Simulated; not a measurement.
## Mending a single-point calculation on MoTe$_{2}$

System: MoTe$_{2}$ (P-6m2, 3 atoms in the cell).
Method of run 1: DFT, PBE, plane waves, PAW, PAW set soft_1.

The structure derives from a Materials Project entry. Text and figures count atoms from 1; the logs count them from 0 in places.

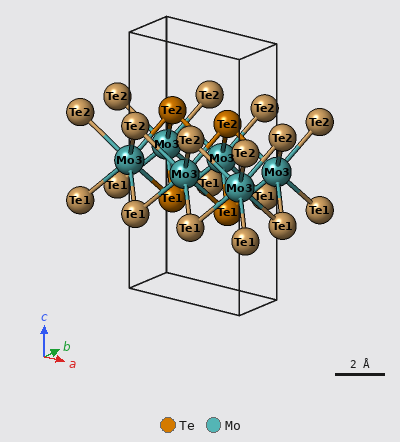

Fig. 1: The structure (ball-and-stick view of the 2 × 1 repeat of the cell, with the vacuum cut short, seen slightly off an axis; neighbours outside the cell are drawn fainter; atoms are numbered from 1 in the order of the input).

## Input file, run 1
```yaml
crystal:
  lattice:
    - [3.8038, 0.0, 0.0]
    - [-1.9019, 3.2941874309, 0.0]
    - [0.0, 0.0, 17.8102]
  atoms:
    - { symbol: Xx, position: [0.3333333333, 0.6666666667, 0.89679699] }
    - { symbol: Te, position: [0.3333333333, 0.6666666667, 0.10320301] }
    - { symbol: Mo, position: [0.0, 0.0, 0.0] }
basis:
  ecutwfc: 420
kpoints:
  mp_grid: { grid: [9, 9, 2] }
hamiltonian:
  xc: pbe
  pseudopotentials: { kind: paw, paw: { folder: soft_1 } }
scf:
  occupations: { method: gaussian, width: 0.05 }
  max_iter: 60
output:
  forces: true
  eigenvalues: true
  stress: true
```

Launched with:
```bash
dft run input.yaml --threads 1 --pin off --max-ram 2048MiB --backend cpu --events-out ev --progress --plain --runs-dir out
```

Hardware: 1 thread of Arm Neoverse N1, 98 GiB of memory available, shared host.

## Output (run 1)
```
Error: YAML parse error: error: line 7 column 17: `Xx` is not an element symbol (H … Og, case-exact)
 --> <input>:7:17
  |
5 |     - [0.0, 0.0, 17.8102]
6 |   atoms:
7 |     - { symbol: Xx, position: [0.3333333333, 0.6666666667, 0.89679699] }
  |                 ^ `Xx` is not an element symbol (H … Og, case-exact)
8 |     - { symbol: Te, position: [0.3333333333, 0.6666666667, 0.10320301] }
9 |     - { symbol: Mo, position: [0.0, 0.0, 0.0] }
  |
```

What should be changed in this input?

This input holds a deliberate fault: an unknown element (`crystal.atoms[0].symbol`). The program refused the input: “YAML parse error: error: line 7 column 17: `Xx` is not an element symbol (H … Og, case-exact) --> <input>:7:17 | 5 | - [0.0, 0.0, 17.8102] 6 | atoms: 7 | - { symbol: Xx, position: [0.3333333333, 0.6666666667, 0.89679699] } | ^ `Xx` is not an element symbol (H … Og, case-exact) 8 | - { symbol: Te, position: …”

A run of the same system that converges differs from this input as follows (lines with − go, lines with + come):
```diff
-    - { symbol: Xx, position: [0.3333333333, 0.6666666667, 0.89679699] }
+    - { symbol: Te, position: [0.3333333333, 0.6666666667, 0.89679699] }
-  max_iter: 60
```

## Output, shortened to warnings, some set-up lines, iterations and results (run 2)
```
Basis set: ecut = 420 eV, 4391 PW (Γ), exchange–correlation on 54×54×240 points (8 copies of the dense FFT grid, shifted against one another)
Symmetry: 12 space group operations
k-points: 24 of 162 (time reversal used)
Initial density: superposition of atomic densities (neutral atoms: chi_scale 0, normalization atom)
[...]
SCF iter   1: F=—  HF=-18917.396486 eV  |F-HF|=—  |Δ(HF+E_count)|=         —  Δρ=3.55e-2  dr2=4.91e0  ethr=3.10e-3  ⟨swp⟩=9.8  Hψ=3440  notcnv=0
SCF iter   2: F=—  HF=-18917.357382 eV  |F-HF|=—  |Δ(HF+E_count)|=   3.91e-2  Δρ=3.20e-2  dr2=8.36e0  ethr=3.10e-3  ⟨swp⟩=3.0  Hψ=1620  notcnv=0  defer=24
SCF iter   3: F=—  HF=-18916.583612 eV  |F-HF|=—  |Δ(HF+E_count)|=   7.74e-1  Δρ=1.12e-2  dr2=3.46e-1  ethr=3.10e-3  ⟨swp⟩=3.1  Hψ=1132  notcnv=0  defer=22
SCF iter   4: F=—  HF=-18916.513472 eV  |F-HF|=—  |Δ(HF+E_count)|=   7.01e-2  Δρ=3.09e-3  dr2=4.42e-2  ethr=7.52e-4  ⟨swp⟩=2.2  Hψ=1027  notcnv=0  defer=24
SCF iter   5: F=—  HF=-18916.509737 eV  |F-HF|=—  |Δ(HF+E_count)|=   3.74e-3  Δρ=7.09e-4  dr2=1.84e-3  ethr=9.62e-5  ⟨swp⟩=2.1  Hψ=905  notcnv=0
SCF iter   6: F=—  HF=-18916.509688 eV  |F-HF|=—  |Δ(HF+E_count)|=   4.91e-5  Δρ=1.64e-4  dr2=1.02e-4  ethr=4.00e-6  ⟨swp⟩=2.0  Hψ=867  notcnv=0
SCF iter   7: F=—  HF=-18916.509713 eV  |F-HF|=—  |Δ(HF+E_count)|=   2.49e-5  Δρ=6.34e-5  dr2=2.19e-5  ethr=2.21e-7  ⟨swp⟩=2.1  Hψ=930  notcnv=0
SCF iter   8: F=—  HF=-18916.509764 eV  |F-HF|=—  |Δ(HF+E_count)|=   5.13e-5  Δρ=1.05e-5  dr2=3.60e-7  ethr=4.75e-8  ⟨swp⟩=2.9  Hψ=1138  notcnv=0
SCF iter   9: F=—  HF=-18916.509764 eV  |F-HF|=—  |Δ(HF+E_count)|=   3.63e-8  Δρ=5.15e-6  dr2=1.39e-7  ethr=2.17e-10  ⟨swp⟩=8.0  Hψ=2950  notcnv=0
SCF iter  10: F=-18916.509764 eV  HF=-18916.509764 eV  |F-HF|=3.64e-11  |Δ(HF+E_count)|=   1.45e-9  Δρ=7.52e-7  dr2=1.99e-9  ethr=2.17e-10  ⟨swp⟩=4.5  Hψ=2028  notcnv=0
SCF 1 converged in 10 iterations: F = -18916.509764 eV  dr2 = 1.99e-9
SCF converged after 10 iterations
Free energy (F): -18916.509764 eV
Harris-Foulkes:  -18916.509764 eV  (|F-HF|=3.64e-11)
Internal energy: -18916.509764 eV  (E = F + TS)
E sigma→0 (E₀):  -18916.509764 eV
Fermi energy:    1.182288 eV
--- Per-component energies (eV) ---
  E_band       = -1091.956044
  E_kinetic    = 757.173007
  E_local      = -25543.524381  (includes V_loc(G=0)·N_el)
  E_nonlocal   = 281.176191
  E_hartree    = 12391.138260
  E_xc         = -416.477631
  E_vxc        = -417.270642  (∫ρ·V_xc dr)
  E_paw        = -12554.550059  (= ΣΔE_a)
  E_vpaw       = -951.786327  (= ΣTr[D̂ρ^β])
  E_aug_tail   = 0.000226  (compensation charges beyond the density's cutoff)
  E_ewald      = 6168.554623
  E_smearing   = -0.000000  (= −TS)
  E_closure    = -0.000000  (closes the sum)
  Σ components = -18916.509764   (vs F -18916.509764, Δ=0.00e0)
--- Forces (eV/Å), atoms counted from 1 ---
  atom   1  Te    -0.00000000    -0.00000000     1.24395108
  atom   2  Te    -0.00000000    -0.00000000    -1.24395108
  atom   3  Mo     0.00000000     0.00000000     0.00000000
  max |Σ_I F_I| component: 4.63e-18 eV/Å
--- Stress (GPa, compression-positive) ---
       -4.039256      -0.000000       0.000000
        0.000000      -4.039256       0.000000
        0.000000       0.000000      -3.283109
  P = ⅓ Tr σ = -3.7872 GPa (-37.872 kbar)
```

## The two runs side by side

| quantity | run 1 | run 2 |
| --- | --- | --- |
| outcome | refused | converged |
| free energy per atom (eV) | – | −6305.5033 |
| gap on the mesh (eV) | – | 0.74 |
| pressure (GPa) | – | −3.79 |
| volume per atom (Å³) | – | 74.39 |
| largest force (eV/Å) | – | 1.244 |
| SCF iterations | – | 10 |
| irreducible k-points | – | 24 |
| plane waves at Γ | – | 4391 |
